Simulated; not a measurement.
# CH3AlOS: one molecule under many settings

How do the results and run time of CH3AlOS respond when the settings are drawn wide?

The runs use an electronic-structure code, Gaussian basis; the settings change from run to run.

### 1 The molecule

An earlier PBE0-D4 in a triple-zeta def2 set relaxation fixed the geometry.

7 atoms, charge 0, spin multiplicity 1.

Atoms are counted from 1 here; the program's logs count them from 0.

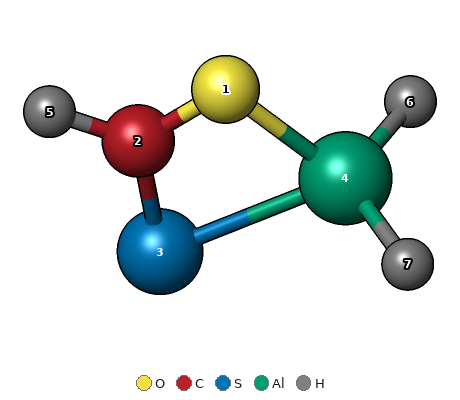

The structure; oxygen yellow, carbon red, sulfur blue, aluminium teal, hydrogen grey; atoms are numbered from 1 in the order of the file.

### 2 PBEsol/pcseg-2

Options: D3(BJ) with three-body dispersion, the search for lower states set to light.

File in.yaml:

```yaml
crystal:
  periodic: [false, false, false]
  atoms:
    - {symbol: O, position_ang: [0.972202, 0.062941, 0.573227]}
    - {symbol: C, position_ang: [0.851144, -0.969787, -0.143887]}
    - {symbol: S, position_ang: [-0.540851, -1.197117, -1.058387]}
    - {symbol: Al, position_ang: [-0.697284, 0.853510, 0.145497]}
    - {symbol: H, position_ang: [1.667186, -1.698666, -0.150516]}
    - {symbol: H, position_ang: [-1.691617, 0.763666, 1.369611]}
    - {symbol: H, position_ang: [-0.499579, 2.117352, -0.781244]}
basis:
  gaussian: {orbitals: pcseg-2}
hamiltonian: {xc: {name: PBEsol}, dispersion: d3bjatm}
scf: {lower_state_search: light}
output: {forces: true}
```

On the command line:

```
dft run in.yaml --threads 2 --pin off --events-out ev --progress --plain --max-ram 4352MiB
```

The log of the run:

```text
Functional definition: PBEsol
  name "PBEsol"
  cite "Perdew et al., Phys. Rev. Lett. 100, 136406 (2008) doi:10.1103/PhysRevLett.100.136406"
  cite "Perdew, Burke & Ernzerhof, Phys. Rev. Lett. 77, 3865 (1996) doi:10.1103/PhysRevLett.77.3865"
  parent pbesol
  exchange = pbesol_x
  correlation = pbesol_c
980 factors; their error is unknown
mean field evaluation 1: about -20505.6453 eV, gradient 6.6e1 eV
mean field evaluation 2: about -20446.9640 eV, gradient 1.7e2 eV
mean field evaluation 4: about -20513.3994 eV, gradient 2.8e1 eV
mean field evaluation 8: about -20514.9804 eV, gradient 6.8e-2 eV
mean field evaluation 16: about -20514.9429 eV, gradient 8.9e-5 eV
mean field -20514.94287104 eV, -753.9102449831 hartree, gradient 1.9e-5 eV, S^2 0.000000; 0 other end points of the search recorded, 0 dependent functions left out
the calculation of the forces begins
reference -20514.94291824 eV, -753.9102467177 hartree; 23, 23 occupied and 147, 147 virtual orbitals, 980 factors
Total energy: -20515.00310722 eV, -753.9124586216 hartree
Atom 0 at     0.972202     0.062941     0.573227 Å, force     0.176857     0.649131     0.506498 eV/Å
Atom 1 at     0.851144    -0.969787    -0.143887 Å, force    -0.136022    -0.307654    -0.269310 eV/Å
Atom 2 at    -0.540851    -1.197117    -1.058387 Å, force    -0.257236    -0.079231    -0.192461 eV/Å
Atom 3 at    -0.697284     0.853510     0.145497 Å, force     0.023278    -0.100030    -0.049848 eV/Å
Atom 4 at     1.667186    -1.698666    -0.150516 Å, force     0.246381    -0.247523    -0.019058 eV/Å
Atom 5 at    -1.691617     0.763666     1.369611 Å, force    -0.083914    -0.022330     0.115404 eV/Å
Atom 6 at    -0.499579     2.117352    -0.781244 Å, force     0.030657     0.107637    -0.091226 eV/Å
Dipole moment:     0.194660    -0.246622    -0.047378 e Å
```

Wall time 1.2 s (2 threads of Intel Xeon 6975P-C, shared host).

Largest force 0.842 eV/Å, dipole 1.53 D.

### 3 rPW86-PBE/6-31++G**

Set apart from the defaults: charge +1, multiplicity 2, restricted open-shell orbitals.

Changes to in.yaml since step 2:

```diff
@@ -11,5 +11,5 @@
 basis:
-  gaussian: {orbitals: pcseg-2}
-hamiltonian: {xc: {name: PBEsol}, dispersion: d3bjatm}
-scf: {lower_state_search: light}
-output: {forces: true}
+  gaussian: {orbitals: "6-31++G**"}
+total_charge: 1
+magnetization: {spin_polarized: false, initial_magnetization: 1}
+hamiltonian: {xc: {name: rPW86-PBE}}
```

Same command.

The log of the run:

```text
Functional definition: rPW86-PBE
  name "rPW86-PBE"
  cite "Murray, Lee & Langreth, J. Chem. Theory Comput. 5, 2754 (2009) doi:10.1021/ct900365q"
  cite "Perdew, Burke & Ernzerhof, Phys. Rev. Lett. 77, 3865 (1996) doi:10.1103/PhysRevLett.77.3865"
  parent pbe
  exchange = rpw86_x
  correlation = pbe_c
1002 factors; their error is unknown
mean field evaluation 1: about -20547.5136 eV, gradient 1.2e2 eV
mean field evaluation 2: about -20175.0904 eV, gradient 2.5e2 eV
mean field evaluation 4: about -20568.3345 eV, gradient 6.8e1 eV
mean field evaluation 8: about -20577.7498 eV, gradient 1.2e1 eV
mean field evaluation 16: about -20578.6947 eV, gradient 2.8e0 eV
mean field evaluation 32: about -20578.6313 eV, gradient 2.9e0 eV
mean field evaluation 64: about -20578.6699 eV, gradient 6.4e-1 eV
mean field evaluation 96: about -20565.0916 eV, gradient 1.4e1 eV
mean field -20578.68664683 eV, -756.2527855360 hartree, gradient 1.6e-5 eV, S^2 0.750000; 7 other end points of the search recorded, 0 dependent functions left out
reference -20578.68683228 eV, -756.2527923512 hartree; 23, 22 occupied and 79, 80 virtual orbitals, 1002 factors
Total energy: -20578.68683228 eV, -756.2527923512 hartree
```

It took 13 s on 2 threads of Intel Xeon 6975P-C, shared host.

### 4 r2SCANh/def2-SVP

Changes to in.yaml since step 3:

```diff
@@ -11,5 +11,4 @@
 basis:
-  gaussian: {orbitals: "6-31++G**"}
-total_charge: 1
-magnetization: {spin_polarized: false, initial_magnetization: 1}
-hamiltonian: {xc: {name: rPW86-PBE}}
+  gaussian: {orbitals: def2-SVP}
+hamiltonian: {xc: {name: r2SCANh}}
+output: {forces: true}
```

Launched as before.

The log of the run:

```text
Functional definition: r2SCANh
  name "r2SCANh"
  cite "Bursch, Neugebauer, Ehlert & Grimme, J. Chem. Phys. 156, 134105 (2022) doi:10.1063/5.0086040"
  cite "Furness, Kaplan, Ning, Perdew & Sun, J. Phys. Chem. Lett. 11, 8208 (2020) doi:10.1021/acs.jpclett.0c02405"
  cite "Furness, Kaplan, Ning, Perdew & Sun, J. Phys. Chem. Lett. 11, 9248 (2020) doi:10.1021/acs.jpclett.0c03077"
  parent r2scan
  parameter a = 0.1
  parameter k0 = 0.174
  parameter k1 = 0.065
  parameter a1 = 4.9479
  exchange = (1 - a)*r2scan_x(k0 = k0, k1 = k1, a1 = a1) + a*exact_x
  correlation = r2scan_c
745 factors; integrals over basis functions are off by at most 1.3e-3 eV
mean field evaluation 1: about -20551.5489 eV, gradient 4.2e1 eV
mean field evaluation 2: about -20537.3710 eV, gradient 9.0e1 eV
mean field evaluation 4: about -20555.0453 eV, gradient 6.5e0 eV
mean field evaluation 8: about -20555.1987 eV, gradient 3.4e-1 eV
mean field evaluation 16: about -20555.1990 eV, gradient 2.3e-5 eV
mean field -20555.19904543 eV, -755.3896321054 hartree, gradient 2.3e-5 eV, S^2 0.000000; 0 other end points of the search recorded, 0 dependent functions left out
the calculation of the forces begins
reference -20555.19905505 eV, -755.3896324586 hartree; 23, 23 occupied and 56, 56 virtual orbitals, 745 factors
Total energy: -20555.19905505 eV, -755.3896324586 hartree
Atom 0 at     0.972202     0.062941     0.573227 Å, force     0.158563     0.080341     0.138358 eV/Å
Atom 1 at     0.851144    -0.969787    -0.143887 Å, force     0.038765     0.068806     0.064468 eV/Å
Atom 2 at    -0.540851    -1.197117    -1.058387 Å, force    -0.243528    -0.148514    -0.228460 eV/Å
Atom 3 at    -0.697284     0.853510     0.145497 Å, force    -0.202467     0.233997     0.035278 eV/Å
Atom 4 at     1.667186    -1.698666    -0.150516 Å, force     0.239611    -0.222118    -0.006794 eV/Å
Atom 5 at    -1.691617     0.763666     1.369611 Å, force     0.004223    -0.006527    -0.000925 eV/Å
Atom 6 at    -0.499579     2.117352    -0.781244 Å, force     0.004833    -0.005985    -0.001924 eV/Å
Dipole moment:     0.221957    -0.268085    -0.045762 e Å
```

It took 1.2 s on 2 threads of Intel Xeon 6975P-C, shared host.

Largest force 0.365 eV/Å, dipole 1.69 D.

### 5 CCSD(T)/ANO-RCC-VTZP

This run has multiplicity 3.

Changes to in.yaml since step 4:

```diff
@@ -11,4 +11,5 @@
 basis:
-  gaussian: {orbitals: def2-SVP}
-hamiltonian: {xc: {name: r2SCANh}}
-output: {forces: true}
+  gaussian: {orbitals: ANO-RCC-VTZP}
+magnetization: {spin_polarized: true, initial_magnetization: 2}
+hamiltonian: {xc: {name: HF}}
+correlation: {method: ccsd_t}
```

The command is unchanged.

The log of the run:

```text
Functional definition: HF
  name "HF"
  cite "Fock, Z. Phys. 61, 126 (1930) doi:10.1007/BF01340294"
  parent pbe
  exchange = exact_x
  correlation = 0
1044 factors; integrals over basis functions are off by at most 9.4e-4 eV
mean field evaluation 1: about -20553.7763 eV, gradient 2.7e1 eV
mean field evaluation 2: about -20553.9398 eV, gradient 2.7e1 eV
mean field evaluation 4: about -20557.7969 eV, gradient 3.9e0 eV
mean field evaluation 8: about -20558.2183 eV, gradient 9.8e-1 eV
mean field evaluation 16: about -20558.9524 eV, gradient 7.1e-3 eV
mean field evaluation 32: about -20558.0296 eV, gradient 4.9e-1 eV
mean field evaluation 64: about -20557.9902 eV, gradient 1.0e-5 eV
mean field evaluation 96: about -20554.9605 eV, gradient 1.8e1 eV
mean field evaluation 128: about -20557.5383 eV, gradient 7.9e-1 eV
mean field evaluation 160: about -20557.9894 eV, gradient 9.5e-2 eV
mean field evaluation 192: about -20553.6881 eV, gradient 2.5e-2 eV
mean field evaluation 224: about -20555.3262 eV, gradient 1.1e-2 eV
mean field evaluation 256: about -20554.0040 eV, gradient 2.1e-2 eV
mean field evaluation 288: about -20556.0505 eV, gradient 5.5e-2 eV
mean field evaluation 320: about -20555.2531 eV, gradient 9.6e-1 eV
mean field evaluation 352: about -20555.7117 eV, gradient 6.5e-1 eV
mean field evaluation 384: about -20555.8585 eV, gradient 1.0e-2 eV
mean field evaluation 416: about -20554.5895 eV, gradient 2.1e0 eV
mean field evaluation 448: about -20557.5794 eV, gradient 1.6e-1 eV
mean field evaluation 480: about -20558.9524 eV, gradient 2.1e-2 eV
mean field evaluation 512: about -20555.7380 eV, gradient 3.8e-1 eV
mean field evaluation 544: about -20555.7740 eV, gradient 7.4e-1 eV
mean field evaluation 576: about -20555.6006 eV, gradient 8.3e-1 eV
mean field -20558.95238478 eV, -755.5275647823 hartree, gradient 4.2e-6 eV, S^2 2.037015; 12 other end points of the search recorded, 0 dependent functions left out
determinant -20558.95238478 eV, -755.5275647823 hartree, with singles and doubles -20576.74783008 eV, -756.1815353349 hartree
determinant -20557.99015619 eV, -755.4922035339 hartree, with singles and doubles -20575.91521860 eV, -756.1509374274 hartree
determinant -20557.58040237 eV, -755.4771453585 hartree, with singles and doubles -20575.53590033 eV, -756.1369977380 hartree
determinant -20557.56879456 eV, -755.4767187796 hartree, with singles and doubles -20575.65842747 eV, -756.1415005273 hartree
determinant -20556.05058976 eV, -755.4209257820 hartree, with singles and doubles -20574.30227526 eV, -756.0916628529 hartree
determinant -20555.85849453 eV, -755.4138664125 hartree, with singles and doubles -20573.98379381 eV, -756.0799588754 hartree
determinant -20555.74969012 eV, -755.4098679242 hartree, with singles and doubles -20573.89687409 eV, -756.0767646346 hartree
12 core orbitals not correlated: weight in the atoms' cores, before any rotation towards them, 1.000 or more for the frozen orbitals, at most 0.000 for the correlated occupied ones
reference -20558.95238478 eV, -755.5275647823 hartree; 12, 10 occupied and 146, 148 virtual orbitals, 1044 factors
second order -16.51659657 eV of doubles, -0.00000000 eV of singles
cycle   1  -17.61511688 eV  change   -9.6e-1 eV  update   2.4e-2
cycle   2  -17.64252663 eV  change   -2.7e-2 eV  update   6.0e-3
cycle   3  -17.64062992 eV  change    1.9e-3 eV  update   3.3e-3
cycle   4  -17.64289223 eV  change   -2.3e-3 eV  update   1.6e-3
cycle   5  -17.64392163 eV  change   -1.0e-3 eV  update   1.1e-3
cycle   6  -17.64417637 eV  change   -2.5e-4 eV  update   5.3e-4
cycle   7  -17.64428595 eV  change   -1.1e-4 eV  update   2.7e-4
cycle   8  -17.64433958 eV  change   -5.4e-5 eV  update   1.2e-4
cycle   9  -17.64427928 eV  change    6.0e-5 eV  update   7.7e-5
cycle  10  -17.64425951 eV  change    2.0e-5 eV  update   3.8e-5
cycle  11  -17.64427801 eV  change   -1.9e-5 eV  update   1.8e-5
perturbative correction -0.74912416 eV, -0.0275298053 hartree
Total energy: -20577.34578696 eV, -756.2035098448 hartree
Relativity: scalar
```

It took 80 s on 2 threads of Intel Xeon 6975P-C, shared host; peak memory 3.7 GiB.

⟨S²⟩ 2.037, T1 0.020.

### 6 SPW92/x2c-TZVPPall

Options: multiplicity 3.

Changes to in.yaml since step 5:

```diff
@@ -11,5 +11,5 @@
 basis:
-  gaussian: {orbitals: ANO-RCC-VTZP}
+  gaussian: {orbitals: x2c-TZVPPall}
 magnetization: {spin_polarized: true, initial_magnetization: 2}
-hamiltonian: {xc: {name: HF}}
-correlation: {method: ccsd_t}
+hamiltonian: {xc: {name: SPW92}}
+output: {forces: true}
```

Same command.

The log of the run:

```text
Functional definition: SPW92
  name "SPW92"
  cite "Dirac, Proc. Camb. Phil. Soc. 26, 376 (1930) doi:10.1017/S0305004100016108"
  cite "Slater, Phys. Rev. 81, 385 (1951) doi:10.1103/PhysRev.81.385"
  cite "Perdew & Wang, Phys. Rev. B 45, 13244 (1992) doi:10.1103/PhysRevB.45.13244"
  exchange = slater_x
  correlation = pw_c
1067 factors; their error is unknown
mean field evaluation 1: about -20503.2282 eV, gradient 5.5e1 eV
mean field evaluation 2: about -20326.3464 eV, gradient 1.7e2 eV
mean field evaluation 4: about -20502.0858 eV, gradient 4.5e1 eV
mean field evaluation 8: about -20516.7889 eV, gradient 7.4e-1 eV
mean field evaluation 16: about -20516.7734 eV, gradient 2.0e-3 eV
mean field evaluation 32: about -20512.9836 eV, gradient 1.7e1 eV
mean field evaluation 64: about -20516.2222 eV, gradient 2.6e0 eV
mean field -20516.77335178 eV, -753.9775139095 hartree, gradient 2.2e-5 eV, S^2 2.003359; 10 other end points of the search recorded, 0 dependent functions left out
the calculation of the forces begins
reference -20516.77339318 eV, -753.9775154310 hartree; 24, 22 occupied and 164, 166 virtual orbitals, 1067 factors
Total energy: -20516.77339318 eV, -753.9775154310 hartree
Relativity: scalar
Atom 0 at     0.972202     0.062941     0.573227 Å, force    -0.790677     3.474651     1.748832 eV/Å
Atom 1 at     0.851144    -0.969787    -0.143887 Å, force     2.830084    -3.331395    -0.528515 eV/Å
Atom 2 at    -0.540851    -1.197117    -1.058387 Å, force    -2.371188     0.242430    -1.161452 eV/Å
Atom 3 at    -0.697284     0.853510     0.145497 Å, force     0.818827    -0.393229     0.206261 eV/Å
Atom 4 at     1.667186    -1.698666    -0.150516 Å, force    -0.054533    -0.168168    -0.136082 eV/Å
Atom 5 at    -1.691617     0.763666     1.369611 Å, force    -0.282655     0.012494     0.055232 eV/Å
Atom 6 at    -0.499579     2.117352    -0.781244 Å, force    -0.149859     0.163217    -0.184276 eV/Å
Dipole moment:    -0.138213    -0.119402    -0.151770 e Å
```

Run time: 4.5 s. Hardware: 2 threads of Intel Xeon 6975P-C, shared host; peak memory 0.5 GiB.

Largest force 4.403 eV/Å, dipole 1.14 D, ⟨S²⟩ 2.003.

### 7 LC-wPBE/ANO-RCC-VTZP

Options: relativity set to none, the search for lower states set to full.

Changes to in.yaml since step 6:

```diff
@@ -11,5 +11,5 @@
 basis:
-  gaussian: {orbitals: x2c-TZVPPall}
-magnetization: {spin_polarized: true, initial_magnetization: 2}
-hamiltonian: {xc: {name: SPW92}}
+  gaussian: {orbitals: ANO-RCC-VTZP}
+hamiltonian: {xc: {name: LC-wPBE}, pseudopotentials: {relativity: none}}
+scf: {lower_state_search: full}
 output: {forces: true}
```

Launched as before.

The log of the run:

```text
Functional definition: LC-wPBE
  name "LC-wPBE"
  cite "Vydrov & Scuseria, J. Chem. Phys. 125, 234109 (2006) doi:10.1063/1.2409292"
  cite "Heyd & Scuseria, J. Chem. Phys. 120, 7274 (2004) doi:10.1063/1.1668634"
  cite "Ernzerhof & Perdew, J. Chem. Phys. 109, 3313 (1998) doi:10.1063/1.476928"
  cite "Perdew, Burke & Ernzerhof, Phys. Rev. Lett. 77, 3865 (1996) doi:10.1103/PhysRevLett.77.3865"
  parent pbe
  parameter omega = 0.4/bohr
  exchange = pbe_x_sr(omega) + exact_x_lr(omega)
  correlation = pbe_c
1291 factors; their error is unknown
431 factors; integrals over basis functions are off by at most 2.6e-5 eV
mean field evaluation 1: about -20548.5109 eV, gradient 4.2e1 eV
mean field evaluation 2: about -20546.6821 eV, gradient 5.5e1 eV
mean field evaluation 4: about -20551.5245 eV, gradient 1.3e0 eV
mean field evaluation 8: about -20551.5279 eV, gradient 5.1e-2 eV
mean field evaluation 16: about -20551.4773 eV, gradient 7.9e-5 eV
mean field -20551.47726556 eV, -755.2528592178 hartree, gradient 8.0e-5 eV, S^2 0.000000; 0 other end points of the search recorded, 0 dependent functions left out
the calculation of the forces begins
reference -20551.47726557 eV, -755.2528592181 hartree; 23, 23 occupied and 147, 147 virtual orbitals, 1291 factors
WARN: the results are in doubt because the basis set is contracted for relativity, which is off
Total energy: -20551.47726557 eV, -755.2528592181 hartree
Atom 0 at     0.972202     0.062941     0.573227 Å, force    -0.039377    -0.211510    -0.155020 eV/Å
Atom 1 at     0.851144    -0.969787    -0.143887 Å, force    -0.131389     0.009109    -0.067463 eV/Å
Atom 2 at    -0.540851    -1.197117    -1.058387 Å, force     0.253756     0.228068     0.284158 eV/Å
Atom 3 at    -0.697284     0.853510     0.145497 Å, force    -0.076444    -0.025632    -0.058299 eV/Å
Atom 4 at     1.667186    -1.698666    -0.150516 Å, force    -0.048301     0.072939     0.019401 eV/Å
Atom 5 at    -1.691617     0.763666     1.369611 Å, force     0.053700     0.000858    -0.070662 eV/Å
Atom 6 at    -0.499579     2.117352    -0.781244 Å, force    -0.011945    -0.073834     0.047886 eV/Å
Dipole moment:     0.243049    -0.299483    -0.053826 e Å
In doubt: the basis set is contracted for relativity, which is off
```

Wall time 5.5 s (2 threads of Intel Xeon 6975P-C, shared host).

Largest force 0.444 eV/Å, dipole 1.87 D. The log holds a warning on this run.

### 8 HSE06/6-31G

Options: charge -1, multiplicity 2, a point charge of 0.50 e beside it, D3(BJ) dispersion.

Changes to in.yaml since step 7:

```diff
@@ -11,5 +11,6 @@
 basis:
-  gaussian: {orbitals: ANO-RCC-VTZP}
-hamiltonian: {xc: {name: LC-wPBE}, pseudopotentials: {relativity: none}}
-scf: {lower_state_search: full}
+  gaussian: {orbitals: 6-31G, point_charges: [{charge: 0.50, position_ang: [6.350, 0.111, 0.256]}]}
+total_charge: -1
+magnetization: {spin_polarized: true, initial_magnetization: 1}
+hamiltonian: {xc: {name: HSE06}, dispersion: d3bj}
 output: {forces: true}
```

The command is unchanged.

The log of the run:

```text
Functional definition: HSE06
  name "HSE06"
  cite "Heyd, Scuseria & Ernzerhof, J. Chem. Phys. 118, 8207 (2003) doi:10.1063/1.1564060"
  cite "Krukau, Vydrov, Izmaylov & Scuseria, J. Chem. Phys. 125, 224106 (2006) doi:10.1063/1.2404663"
  cite "Heyd & Scuseria, J. Chem. Phys. 120, 7274 (2004) doi:10.1063/1.1668634"
  cite "Ernzerhof & Perdew, J. Chem. Phys. 109, 3313 (1998) doi:10.1063/1.476928"
  cite "Perdew, Burke & Ernzerhof, Phys. Rev. Lett. 77, 3865 (1996) doi:10.1103/PhysRevLett.77.3865"
  parent pbe
  parameter a = 0.25
  parameter omega = 0.11/bohr
  # The whole range is PBE's own exchange, as in plane waves. The composition of these papers is wPBEh.
  exchange = pbe_x - a*pbe_x_sr(omega) + a*exact_x_sr(omega)
  correlation = pbe_c
576 factors; integrals over basis functions are off by at most 2.1e-4 eV
91 factors; integrals over basis functions are off by at most 2.9e-7 eV
mean field evaluation 1: about -20549.6244 eV, gradient 1.5e1 eV
mean field evaluation 2: about -20544.0207 eV, gradient 3.8e1 eV
mean field evaluation 4: about -20552.4968 eV, gradient 5.5e0 eV
mean field evaluation 8: about -20552.8222 eV, gradient 1.3e0 eV
mean field evaluation 16: about -20552.8329 eV, gradient 1.1e-4 eV
mean field evaluation 32: about -20552.7654 eV, gradient 2.8e0 eV
mean field -20552.83293139 eV, -755.3026790182 hartree, gradient 3.6e-5 eV, S^2 0.753601; 3 other end points of the search recorded, 0 dependent functions left out
the calculation of the forces begins
reference -20552.83297552 eV, -755.3026806399 hartree; 24, 23 occupied and 26, 27 virtual orbitals, 576 factors
Total energy: -20552.93977069 eV, -755.3066052898 hartree
Atom 0 at     0.972202     0.062941     0.573227 Å, force     0.246406     6.037654     3.864577 eV/Å
Atom 1 at     0.851144    -0.969787    -0.143887 Å, force     4.115295    -5.827263    -1.449015 eV/Å
Atom 2 at    -0.540851    -1.197117    -1.058387 Å, force    -3.812410    -0.677263    -2.561077 eV/Å
Atom 3 at    -0.697284     0.853510     0.145497 Å, force     0.553262    -0.567997     0.018588 eV/Å
Atom 4 at     1.667186    -1.698666    -0.150516 Å, force    -0.231299    -0.013691    -0.100571 eV/Å
Atom 5 at    -1.691617     0.763666     1.369611 Å, force    -0.521159     0.333391     0.420516 eV/Å
Atom 6 at    -0.499579     2.117352    -0.781244 Å, force    -0.169697     0.722763    -0.186974 eV/Å
Dipole moment:    -0.134266     0.094784     0.014725 e Å
```

It took 1.6 s on 2 threads of Intel Xeon 6975P-C, shared host.

Largest force 7.280 eV/Å, ⟨S²⟩ 0.754.

(Continued in part 2 of 2.)
